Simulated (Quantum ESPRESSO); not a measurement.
# Atoms in GdCo₅

GdCo₅ in the hexagonal space group P6/mmm, with a = 4.753 Å and c = 3.796 Å. This is the relaxed structure, by LDA in Quantum ESPRESSO.

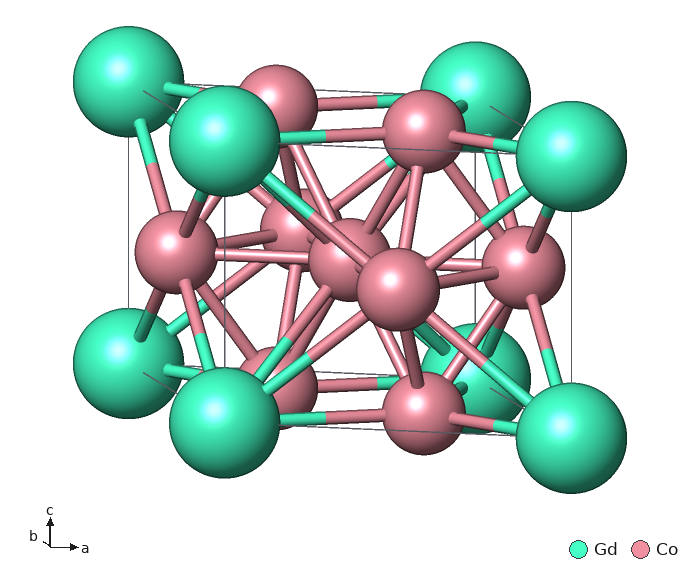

The frame is the conventional cell.

Around each Gd lie six Co, 2.74 Å away. Of the 5 Co atoms in the cell, 3 have eight Co and four Gd neighbours, eight at 2.34–2.38 Å and four at 3.04 Å, at the corners of a distorted icosahedron. The other 2 have six Co and three Gd neighbours, six at 2.34 Å and three at 2.74 Å.

With 1 formula unit in a cell of 74.3 Å³ the density is 10.10 g/cm³.

Cost of the run (Quantum ESPRESSO's pw.x, cell relaxation, LDA, spin-polarised, GdCo5, 6 atoms, k-mesh 6×6×6, cutoff 1306.1 eV): 16 min of wall time on 4 MPI ranks of Arm Neoverse V2, shared host.

[This study's Quantum ESPRESSO runs used version 7.5.]
